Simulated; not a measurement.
# Fluorine: band edges against volume

Wanted: the band edges of Fluorine over a range of volumes.

Program: an electronic-structure code. Level of theory: DFT PBEsol, scalar-relativistic, plane waves, PAW. Results are calculated unless marked as measured.

## 1. The starting structure

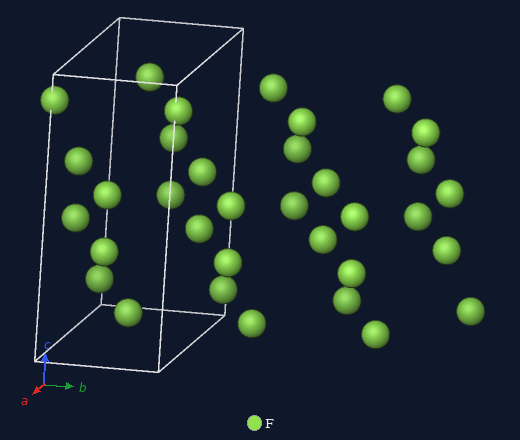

The starting structure, seen slightly off an axis (fluorine green). 1×3×1 cells are drawn. This picture shows the conventional cell, with its axes. Bonds to atoms that aren't drawn are left out. Some periodic images of atoms are drawn too.

## 2. Run at the given cell

The cell keeps its given size, so that the results do not carry the functional's error in volume. The ions relax in it.

Contents of input.yaml:

```yaml
crystal:
  lattice:
    - [2.75, -1.64, 0.0]
    - [2.75, 1.64, 0.0]
    - [-1.536012, 0.0, 7.120017]
  atoms:
    - { symbol: F, position: [0.0504, 0.0504, 0.0996] }
    - { symbol: F, position: [0.9496, 0.9496, 0.9004] }
    - { symbol: F, position: [0.505, 0.505, 0.6] }
    - { symbol: F, position: [0.495, 0.495, 0.4] }
kpoints:
  mp_grid: { grid: [10, 10, 4] }
hamiltonian:
  xc: pbesol
scf:
  occupations: { method: gaussian, width: 0.02 }
output:
  forces: true
  stress: true
  eigenvalues: true
  populations: true
relax:
  adjacent_minimum: "off"
  f_tol: 0.001
  max_steps: 60
```

The run is started by

```
$ dft run input.yaml --threads 4 --pin off --max-ram 8192MiB --backend cpu --events-out ev --progress --plain --runs-dir out
```

Numbers of over 12 decimals in the logs are rounded to 6 here.

The program printed:

```text
Warning: output.stress: scf.convergence.dr2_threshold = 1e-9 eV (the default of a walk held to its f_tol) is looser than the 4e-10 eV advised for a printed stress (1e-10 eV for each atom of the cell: 4). What an SCF threshold leaves in a stress goes as its square root, and in the free energy as the threshold itself, and one threshold admits the most on a small cell: [figures from the program's tests cut] Every solve  [...]
Engine: dft, aarch64-unknown-linux-gnu
Pseudopotentials: kind: paw
Pseudopotential: F, paw, valence charge 7, recommended cutoff 420 eV (normal), F.paw
Functional definition: PBEsol
  exchange = pbesol_x
  correlation = pbesol_c
Crystal: 4 atoms, lattice volume = 64.223 Å³
Basis set: ecut = 420 eV, 1289 PW (Γ), exchange–correlation on 48×48×100 points (8 copies of the dense FFT grid, shifted against one another)
Bands: 18, of which v1, the nominal top of the filled ones, is band 14 counted from 1 (13 counted from 0)
Symmetry: 4 space group operations
Space group: C2/m (ITA 12), of the structure as read, at distance tolerance 4.0e-5 Å
k-points: 117 of 400
Non-local potential: F, projectors of the file, l = 0: 2, l = 1: 2, l = 2: 1
PAW form: soft (Blöchl's): semilocal exchange-correlation on the pseudo side does not see the compensation charge
PAW frozen core: F, regenerated for the run's functional, and the local potential with it (the file was generated under x = pbe(κ = 0.804, μ = 0.219515), c = pbe(β = 0.066725))
PAW one-centre angular grid: F, 110 points (default); XC on 64 Gauss nodes
Initial density: superposition of atomic densities (neutral atoms: chi_scale 0, normalization atom), corrected by the library's trained network
Initial wavefunctions: pseudopotential atomic-orbital guess
Functional: x = pbesol(κ = 0.804, μ = 0.123457), c = pbesol(β = 0.046)
SCF iter   1: F=—  HF=-3190.565665 eV  |F-HF|=—  |Δ(HF+E_count)|=         —  Δρ=9.44e-3  dr2=2.75e-2  ethr=1.77e-3  ⟨swp⟩=5.6  Hψ=9834  notcnv=0
preconditioner: auto → none  [insulator: Δε(μ)=2.254 eV  Ē_g=15.836 eV  σ=0.020 eV  W_gap=1.00  n_scr=16 (ndim 8)  ℏωp=24.5 eV  f_vac=0.315  D(μ)=0.00/eV (n_scr^D=0)  ε∞_Penn≈3.4]
SCF iter   2: F=—  HF=-3190.556579 eV  |F-HF|=—  |Δ(HF+E_count)|=   9.09e-3  Δρ=1.30e-3  dr2=3.37e-4  ethr=9.82e-5  ⟨swp⟩=2.1  Hψ=4753  notcnv=0
SCF iter   3: F=—  HF=-3190.556914 eV  |F-HF|=—  |Δ(HF+E_count)|=   3.35e-4  Δρ=6.00e-4  dr2=4.21e-5  ethr=1.20e-6  ⟨swp⟩=2.0  Hψ=3766  notcnv=0
SCF iter   4: F=—  HF=-3190.557121 eV  |F-HF|=—  |Δ(HF+E_count)|=   2.07e-4  Δρ=1.62e-4  dr2=3.38e-6  ethr=1.50e-7  ⟨swp⟩=2.0  Hψ=3639  notcnv=0
iter 5 did not close the SCF: its close was put off for the readings that it lacked (scf_convergence_deferred on its scf_iter line)
SCF iter   5: F=-3190.557143 eV  HF=-3190.557143 eV  |F-HF|=2.49e-7  |Δ(HF+E_count)|=   2.15e-5  Δρ=1.57e-5  dr2=4.73e-8  ethr=1.21e-8  ⟨swp⟩=2.1  Hψ=3658  notcnv=0
SCF iter   6: F=-3190.557143 eV  HF=-3190.557143 eV  |F-HF|=3.12e-9  |Δ(HF+E_count)|=   2.73e-7  Δρ=6.11e-6  dr2=1.48e-8  ethr=1.69e-10  ⟨swp⟩=2.0  Hψ=7157  notcnv=0
SCF 1 converged in 6 iterations: F = -3190.557143 eV  dr2 = 1.48e-8
  greatest PAW one-centre occupation: 0.939 electrons in one spin orbital (limit 2), on the F atom at site 3 (counted from 0), in its partial waves of l = 0
relax step   1: F+E_penalty+E_count = -3190.55714316 eV  Δ(F+E_penalty+E_count) = +0.000e0 eV  max|allowed force component| = 1.399e0 eV/Å  Δτ_max = 0.0000 Å  (6 SCF iters, dr2 threshold 1.00e-7 eV, accepted)
Initial density: handed on by an earlier stage of this run
Initial wavefunctions: those handed on with the density
iter 1 solved again at ethr=1.08e-4 eV; its pass at ethr=3.10e-3 eV (dr2=3.02e-2 eV) is discarded
SCF iter   1: F=—  HF=-3190.605827 eV  |F-HF|=—  |Δ(HF+E_count)|=         —  Δρ=1.96e-2  dr2=3.02e-2  ethr=1.08e-4  ⟨swp⟩=1.0  Hψ=8107  notcnv=0
preconditioner: auto → none  [insulator: Δε(μ)=2.565 eV  Ē_g=16.118 eV  σ=0.020 eV  W_gap=1.00  n_scr=16 (ndim 8)  ℏωp=24.5 eV  f_vac=0.313  D(μ)=0.00/eV (n_scr^D=0)  ε∞_Penn≈3.3]
SCF iter   2: F=—  HF=-3190.604397 eV  |F-HF|=—  |Δ(HF+E_count)|=   1.43e-3  Δρ=8.89e-3  dr2=5.54e-3  ethr=1.08e-4  ⟨swp⟩=3.0  Hψ=3873  notcnv=0
SCF iter   3: F=—  HF=-3190.605268 eV  |F-HF|=—  |Δ(HF+E_count)|=   8.72e-4  Δρ=1.65e-3  dr2=4.31e-4  ethr=1.98e-5  ⟨swp⟩=3.0  Hψ=4110  notcnv=0
SCF iter   4: F=—  HF=-3190.605191 eV  |F-HF|=—  |Δ(HF+E_count)|=   7.76e-5  Δρ=2.27e-4  dr2=4.64e-6  ethr=3.57e-7  ⟨swp⟩=3.5  Hψ=9371  notcnv=0
SCF iter   5: F=-3190.605193 eV  HF=-3190.605193 eV  |F-HF|=7.39e-8  |Δ(HF+E_count)|=   2.34e-6  Δρ=2.66e-5  dr2=1.50e-7  ethr=1.66e-8  ⟨swp⟩=4.0  Hψ=7605  notcnv=0
SCF 2 converged in 5 iterations: F = -3190.605193 eV  dr2 = 1.50e-7
relax step   2: F+E_penalty+E_count = -3190.60519292 eV  Δ(F+E_penalty+E_count) = -4.805e-2 eV  max|allowed force component| = 6.625e-1 eV/Å  Δτ_max = 0.0255 Å  (5 SCF iters, dr2 threshold 1.00e-4 eV, accepted)
iter 1 solved again at ethr=6.35e-4 eV; its pass at ethr=3.10e-3 eV (dr2=1.78e-1 eV) is discarded
SCF iter   1: F=—  HF=-3190.613174 eV  |F-HF|=—  |Δ(HF+E_count)|=         —  Δρ=4.84e-2  dr2=1.78e-1  ethr=6.35e-4  ⟨swp⟩=1.0  Hψ=9277  notcnv=0
preconditioner: auto → none  [insulator: Δε(μ)=2.802 eV  Ē_g=16.261 eV  σ=0.020 eV  W_gap=1.00  n_scr=16 (ndim 8)  ℏωp=24.5 eV  f_vac=0.318  D(μ)=0.00/eV (n_scr^D=0)  ε∞_Penn≈3.3]
SCF iter   2: F=—  HF=-3190.612483 eV  |F-HF|=—  |Δ(HF+E_count)|=   6.91e-4  Δρ=2.29e-2  dr2=3.82e-2  ethr=6.35e-4  ⟨swp⟩=2.0  Hψ=2364  notcnv=0
SCF iter   3: F=—  HF=-3190.616543 eV  |F-HF|=—  |Δ(HF+E_count)|=   4.06e-3  Δρ=1.39e-3  dr2=4.22e-4  ethr=1.37e-4  ⟨swp⟩=2.2  Hψ=2756  notcnv=0
SCF iter   4: F=—  HF=-3190.616521 eV  |F-HF|=—  |Δ(HF+E_count)|=   2.23e-5  Δρ=4.05e-4  dr2=2.56e-5  ethr=9.80e-8  ⟨swp⟩=3.8  Hψ=9722  notcnv=0
SCF iter   5: F=-3190.616520 eV  HF=-3190.616520 eV  |F-HF|=1.96e-8  |Δ(HF+E_count)|=   1.23e-6  Δρ=9.14e-5  dr2=1.05e-6  ethr=9.15e-8  ⟨swp⟩=5.0  Hψ=8028  notcnv=0
SCF 3 converged in 5 iterations: F = -3190.616520 eV  dr2 = 1.05e-6
relax step   3: F+E_penalty+E_count = -3190.61651956 eV  Δ(F+E_penalty+E_count) = -1.133e-2 eV  max|allowed force component| = 2.639e-1 eV/Å  Δτ_max = 0.0665 Å  (5 SCF iters, dr2 threshold 2.74e-5 eV, accepted)
[...]
relax step   4: F+E_penalty+E_count = -3190.61729981 eV  Δ(F+E_penalty+E_count) = -7.802e-4 eV  max|allowed force component| = 5.725e-2 eV/Å  Δτ_max = 0.0663 Å  (6 SCF iters, dr2 threshold 1.11e-5 eV, accepted)
[...]
relax step   5: F+E_penalty+E_count = -3190.61781951 eV  Δ(F+E_penalty+E_count) = -5.197e-4 eV  max|allowed force component| = 3.209e-3 eV/Å  Δτ_max = 0.0309 Å  (5 SCF iters, dr2 threshold 2.05e-7 eV, accepted)
[...]
relax step   6: F+E_penalty+E_count = -3190.61785323 eV  Δ(F+E_penalty+E_count) = -3.371e-5 eV  max|allowed force component| = 2.463e-2 eV/Å  Δτ_max = 0.0127 Å  (6 SCF iters, accepted)
[...]
relax step   7: F+E_penalty+E_count = -3190.61786510 eV  Δ(F+E_penalty+E_count) = -1.187e-5 eV  max|allowed force component| = 1.102e-3 eV/Å  Δτ_max = 0.0026 Å  (4 SCF iters, dr2 threshold 3.79e-8 eV, accepted)
[...]
relax step   8: F+E_penalty+E_count = -3190.61786510 eV  Δ(F+E_penalty+E_count) = -6.572e-9 eV  max|allowed force component| = 1.005e-3 eV/Å  Δτ_max = 0.0000 Å  (3 SCF iters, accepted)
SCF iter   1: F=—  HF=-3190.617804 eV  |F-HF|=—  |Δ(HF+E_count)|=         —  Δρ=2.75e-4  dr2=5.65e-6  ethr=2.06e-7  ⟨swp⟩=1.8  Hψ=4145  notcnv=0
SCF iter   2: F=—  HF=-3190.617865 eV  |F-HF|=—  |Δ(HF+E_count)|=   6.10e-5  Δρ=1.30e-4  dr2=1.22e-6  ethr=2.02e-8  ⟨swp⟩=1.0  Hψ=3042  notcnv=0
SCF iter   3: F=—  HF=-3190.617865 eV  |F-HF|=—  |Δ(HF+E_count)|=   1.04e-7  Δρ=4.94e-6  dr2=2.43e-9  ethr=4.37e-9  ⟨swp⟩=1.0  Hψ=2111  notcnv=0
SCF iter   4: F=-3190.617865 eV  HF=-3190.617865 eV  |F-HF|=4.82e-10  |Δ(HF+E_count)|=   2.72e-9  Δρ=1.45e-6  dr2=5.98e-10  ethr=3.57e-12  ⟨swp⟩=4.0  Hψ=7274  notcnv=0
SCF 9 converged in 4 iterations: F = -3190.617865 eV  dr2 = 5.98e-10
relax step   9: F+E_penalty+E_count = -3190.61786523 eV  Δ(F+E_penalty+E_count) = -1.303e-7 eV  max|allowed force component| = 3.971e-4 eV/Å  Δτ_max = 0.0005 Å  (4 SCF iters, accepted)
SCF converged after 4 iterations
Free energy (F): -3190.617865 eV
Harris-Foulkes:  -3190.617865 eV  (|F-HF|=4.82e-10)
Internal energy: -3190.617865 eV  (E = F + TS)
E sigma→0 (E₀):  -3190.617865 eV
Fermi energy:    -2.045536 eV
--- Per-component energies (eV) ---
  E_band       = -330.025665
  E_kinetic    = 807.050035
  E_local      = -2855.214237  (includes V_loc(G=0)·N_el)
  E_nonlocal   = 295.003104
  E_hartree    = 1037.778636
  E_xc         = -307.539531
  E_vxc        = -396.118899  (∫ρ·V_xc dr)
  E_paw        = -769.076737  (= ΣΔE_a)
  E_vpaw       = -256.309711  (= ΣTr[D̂ρ^β])
  E_aug_tail   = 0.008165  (compensation charges beyond the density's cutoff)
  E_ewald      = -1398.797070
  E_core_change = 0.169771  (= ΣΔE_core)
  E_smearing   = -0.000000  (= −TS)
  E_closure    = -0.000000  (closes the sum)
  Σ components = -3190.617865   (vs F -3190.617865, Δ=0.00e0)
--- Forces (eV/Å), atoms counted from 1 ---
  atom   1  F      0.00008674     0.00000000     0.00014223
  atom   2  F     -0.00008674     0.00000000    -0.00014223
  atom   3  F      0.00007632     0.00000000    -0.00039712
  atom   4  F     -0.00007632     0.00000000     0.00039712
  max |Σ_I F_I| component: 0.00e0 eV/Å
--- Stress (GPa, compression-positive) ---
        0.457385       0.000000      -0.097826
        0.000000       0.406450       0.000000
       -0.097819       0.000000       0.116075
  P = ⅓ Tr σ = 0.3266 GPa (3.266 kbar)
--- Band table (eV; the first three rows and the last of 117) ---
  k-point 0: bands = [... 10 lower, -3.6668, -3.6661, -3.5558, -3.4607, -0.6303, 0.4171, 5.5574, 7.6578]
  k-point 1: bands = [... 10 lower, -3.6590, -3.6359, -3.5676, -3.4885, -0.4820, 0.2544, 5.7781, 7.0983]
  k-point 2: bands = [... 10 lower, -3.6483, -3.5835, -3.5792, -3.5433, -0.1229, -0.1190, 6.3271, 6.3690]
  k-point 116: bands = [... 10 lower, -4.0135, -3.9734, -3.6517, -3.6387, 0.0024, 0.0305, 10.1874, 10.3484]
--- Relaxed structure (9 steps of the walk, 9 accepted, 0 SCFs on fresh bases) ---
  F+E_penalty+E_count = -3190.61786523 eV   max|allowed force component| = 3.971e-4 eV/Å
  atoms:
    - { symbol: F, position: [0.062856, 0.062856, 0.094213] }
    - { symbol: F, position: [0.937144, 0.937144, 0.905787] }
    - { symbol: F, position: [0.499712, 0.499712, 0.596109] }
    - { symbol: F, position: [0.500288, 0.500288, 0.403891] }
--- Löwdin populations: 4 sites ---
  site symbol       q [e]
     0      F      6.9829
     1      F      6.9829
     2      F      6.9835
     3      F      6.9835
  spilling = 0.002397 (of n_electrons = 28.000000)
```

The job ended after 13 s (4 threads of Arm Neoverse V1, shared host; peak memory 0.41 GiB).

Relaxation path:

| step | energy less that of the first step (eV) | largest force component (eV/Å) |
| --- | --- | --- |
| 1 | 0.0000 | 1.3985 |
| 2 | -0.0480 | 0.6625 |
| 3 | -0.0594 | 0.2639 |
| 4 | -0.0602 | 0.0573 |
| 5 | -0.0607 | 0.0032 |
| 6 | -0.0607 | 0.0246 |
| 7 | -0.0607 | 0.0011 |
| 8 | -0.0607 | 0.0010 |
| 9 | -0.0607 | 0.0004 |

Forces are held to the 4 operations that the run works with; a distortion that breaks them can't arise in this run.

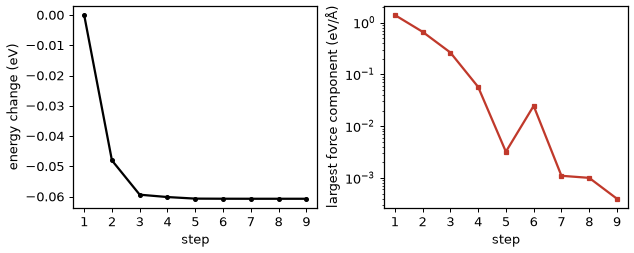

Energy and largest force along the relaxation.

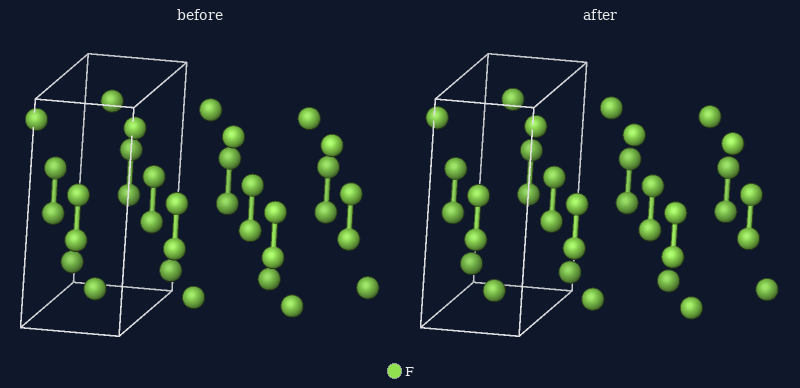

Before and after, at one scale. Bonds to atoms that aren't drawn are left out.

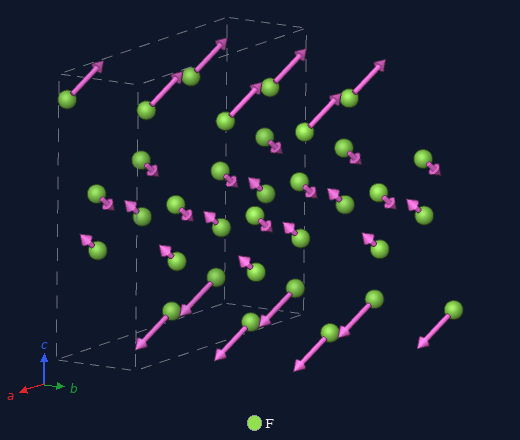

Displacements in the relaxation, exaggerated; the longest in the cell stands for 0.09 Å. Bonds to atoms that aren't drawn are left out. 1×3×1 conventional cells are drawn. Some periodic images of atoms are drawn too.

The atoms that moved most (Å):

| atom | dx | dy | dz | length |
| --- | --- | --- | --- | --- |
| F1 | 0.077 | 0.000 | -0.038 | 0.086 |
| F2 | -0.077 | 0.000 | 0.038 | 0.086 |
| F4 | 0.023 | 0.000 | 0.028 | 0.036 |
| F3 | -0.023 | 0.000 | -0.028 | 0.036 |

Final coordinates:

```xyz
4
Lattice="2.7500 -1.6400 0.0000 2.7500 1.6400 0.0000 -1.5360 0.0000 7.1200" Properties=species:S:1:pos:R:3 pbc="T T T"
F     0.2010    0.0000    0.6708
F     3.7630    0.0000    6.4492
F     1.8328    0.0000    4.2443
F     2.1312    0.0000    2.8757
```

This step gave:

| Item | Value |
| --- | --- |
| free energy | -3190.6179 eV |
| pressure | 0.3266 GPa |
| energy per atom | -797.6545 eV |
| volume per atom | 16.06 Å³ |
| VBM k | 0, 0, 0 |
| CBM k | 0, 0, 0 |
| gap on the ground-state mesh | 2.830 eV |
| direct gap on the ground-state mesh | 2.830 eV |

The relaxation ends 15 meV an atom lower, with a largest force component of 4.0e-4 eV/Å.

## 3. Another volume, V/V0 0.97

The geometry is relaxed under the constraints or the target pressure that the input names.

The next volume of the series.

The cell differs from the one that the last finished run ended in (a 3.202 → 3.170 Å, b 3.202 → 3.170 Å, c 7.284 → 7.210 Å).

Contents of input.yaml:

```yaml
crystal:
  lattice:
    - [2.7222203229, -1.6234332108, 0.0]
    - [2.7222203229, 1.6234332108, 0.0]
    - [-1.5204956664, 0.0, 7.0480927189]
  atoms:
    - { symbol: F, position: [0.0628561078, 0.0628561078, 0.0942131964] }
    - { symbol: F, position: [0.9371438922, 0.9371438922, 0.9057868036] }
    - { symbol: F, position: [0.499712342, 0.499712342, 0.5961091839] }
    - { symbol: F, position: [0.500287658, 0.500287658, 0.4038908161] }
kpoints:
  mp_grid: { grid: [10, 10, 4] }
hamiltonian:
  xc: pbesol
scf:
  occupations: { method: gaussian, width: 0.02 }
output:
  forces: true
  stress: true
  eigenvalues: true
relax:
  adjacent_minimum: "off"
  f_tol: 0.001
  max_steps: 60
  cell: { stress_tol: 0.02, fix: [volume] }
```

The program printed:

```text
[...]
Crystal: 4 atoms, lattice volume = 62.296 Å³
Basis set: ecut = 420 eV, 1229 PW (Γ), exchange–correlation on 48×48×100 points (8 copies of the dense FFT grid, shifted against one another)
Bands: 18, of which v1, the nominal top of the filled ones, is band 14 counted from 1 (13 counted from 0)
Symmetry: 4 space group operations
[...]
k-points: 117 of 400
[...]
cell:  # Å, volume = 62.2959 Å³
    - [2.825971, -1.619361, -0.167921]
    - [2.825971, 1.619361, -0.167921]
    - [-2.013209, 5.818805893724413e-18, 6.926032]
  atoms:
    - { symbol: F, position: [0.084898, 0.084898, 0.096655] }
    - { symbol: F, position: [0.915102, 0.915102, 0.903345] }
    - { symbol: F, position: [0.498725, 0.498725, 0.596759] }
    - { symbol: F, position: [0.501275, 0.501275, 0.403241] }
[key lines of the parts left out:]
SCF converged after 6 iterations
Free energy (F): -3190.619680 eV
Fermi energy:    -1.844875 eV
P = ⅓ Tr σ = 0.4478 GPa (4.478 kbar)
```

Run time: 79 s. Hardware: 4 threads; peak memory 0.42 GiB.

Step by step (22 of 52):

| step | energy less that of the first step (eV) | largest force component (eV/Å) | pressure (GPa) | volume (Å³) |
| --- | --- | --- | --- | --- |
| 1 | 0.0000 | 0.5348 | 1.78 | 62.30 |
| 3 | -0.0088 | 0.0100 | 0.48 | 62.30 |
| 6 | -0.0089 | 0.0046 | 0.49 | 62.30 |
| 8* | -0.0066 | 0.0021 | 0.44 | 62.30 |
| 11 | -0.0036 | 0.0198 | 0.24 | 62.30 |
| 13 | -0.0041 | 0.0034 | 0.29 | 62.30 |
| 16 | -0.0084 | 0.0189 | 0.37 | 62.30 |
| 18 | -0.0082 | 0.0004 | 0.36 | 62.30 |
| 20 | -0.0105 | 0.0051 | 0.40 | 62.30 |
| 23 | -0.0106 | 0.0002 | 0.39 | 62.30 |
| 25 | -0.0121 | 0.0097 | 0.40 | 62.30 |
| 28* | -0.0134 | 0.0014 | 0.45 | 62.30 |
| 30 | -0.0129 | 0.0006 | 0.42 | 62.30 |
| 33* | -0.0139 | 0.0008 | 0.45 | 62.30 |
| 35 | -0.0136 | 0.0001 | 0.44 | 62.30 |
| 37 | -0.0137 | 0.0024 | 0.44 | 62.30 |
| 40 | -0.0141 | 0.0013 | 0.45 | 62.30 |
| 42* | -0.0143 | 0.0005 | 0.45 | 62.30 |
| 45 | -0.0143 | 0.0004 | 0.45 | 62.30 |
| 47 | -0.0144 | 0.0002 | 0.45 | 62.30 |
| 50* | -0.0145 | 0.0004 | 0.45 | 62.30 |
| 52* | -0.0145 | 0.0004 | 0.45 | 62.30 |

Relaxation steps marked * repeat the geometry before them on a plane-wave basis chosen anew for their cell, so energy and pressure can jump there. Other such steps can lie between the rows shown. Relaxation step 36 was tried and not accepted.

Forces are held to the 4 operations that the run works with; a distortion that breaks them can't arise in this run.

| cell as run | before | after | change |
| --- | --- | --- | --- |
| a (Å) | 3.170 | 3.261 | +2.9 % |
| b (Å) | 3.170 | 3.261 | +2.9 % |
| c (Å) | 7.210 | 7.213 | +0.0 % |
| α (°) | 100.43 | 106.94 | +6.5 % |
| β (°) | 100.43 | 106.94 | +6.5 % |
| γ (°) | 61.62 | 59.54 | -3.4 % |
| volume (Å³/atom) | 15.57 | 15.57 | +0.0 % |

The atoms that moved most (Å, as changes of fractional coordinates times the final cell):

| atom | dx | dy | dz | length |
| --- | --- | --- | --- | --- |
| F2 | -0.120 | 0.000 | -0.010 | 0.120 |
| F1 | 0.120 | 0.000 | 0.010 | 0.120 |
| F4 | 0.007 | 0.000 | -0.005 | 0.008 |
| F3 | -0.007 | 0.000 | 0.005 | 0.008 |

The relaxation ends with a largest force component of 4.4e-4 eV/Å.

[end of part 1 of 4]

[Launcher and loader lines and one remark on files are left out of these logs.]

[Logs are printed without paths, hosts, clocks, repeated set-up lines and the standing remarks that a program may print on its own settings, such as how far it seeks lower states.]

[Hosts, paths, dates, database ids (printed as entryN), source tags and the programs' standing remarks are cut or masked in the printed files.]
